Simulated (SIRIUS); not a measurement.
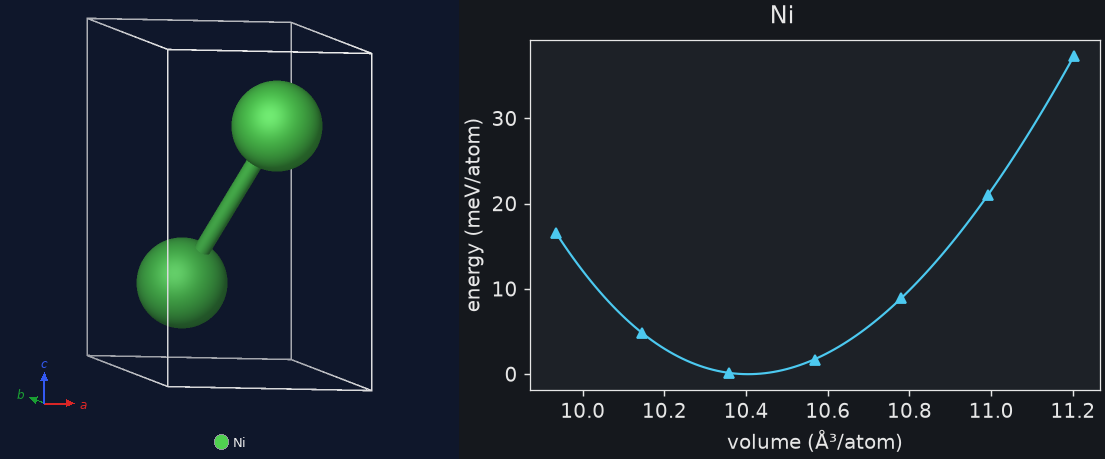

The figure shows the energy against volume for Ni, space group P6_3/mmc (No. 194). The conventional cell is drawn beside the plot.

Cell as given: a = 2.448 Å, b = 2.448 Å, c = 4.073 Å, α = 90.00°, β = 90.00°, γ = 120.00°; 2 atoms.

Method: all-electron LAPW DFT, collinear spins; energies at scaled volumes of the given cell, shape and fractions fixed, counted from the fit's minimum, third-order Birch-Murnaghan fit (SIRIUS 7.12.0). Level: PBEsol, collinear spin.

```tsv
setting	value
k mesh	12×12×7
occupations	Fermi–Dirac
smearing width	0.05 eV
potentials	all electron FP LAPW
program settings	basis apw+lo standard, gk cutoff 3.95 1/bohr, pw cutoff 21 1/bohr
```

### Give the fitted equation-of-state parameters.

A third-order Birch–Murnaghan fit gives V0 = 10.40 Å³/atom, B0 = 227 GPa and B′ = 5.1.

Caveats: shape and atomic fractions are frozen while scaling, which makes layered, chain and framework solids too stiff.

The computed values:

```csv
volume (Å³/atom),energy (meV/atom)
9.93,16.56
10.15,4.87
10.36,0.14
10.57,1.71
10.78,8.96
10.99,20.97
11.20,37.33
```

The PBEsol equation of state behind this (2 atoms in its input) took 7.8 min (wall time) on one thread of Arm Neoverse V2. The host was shared with other jobs.
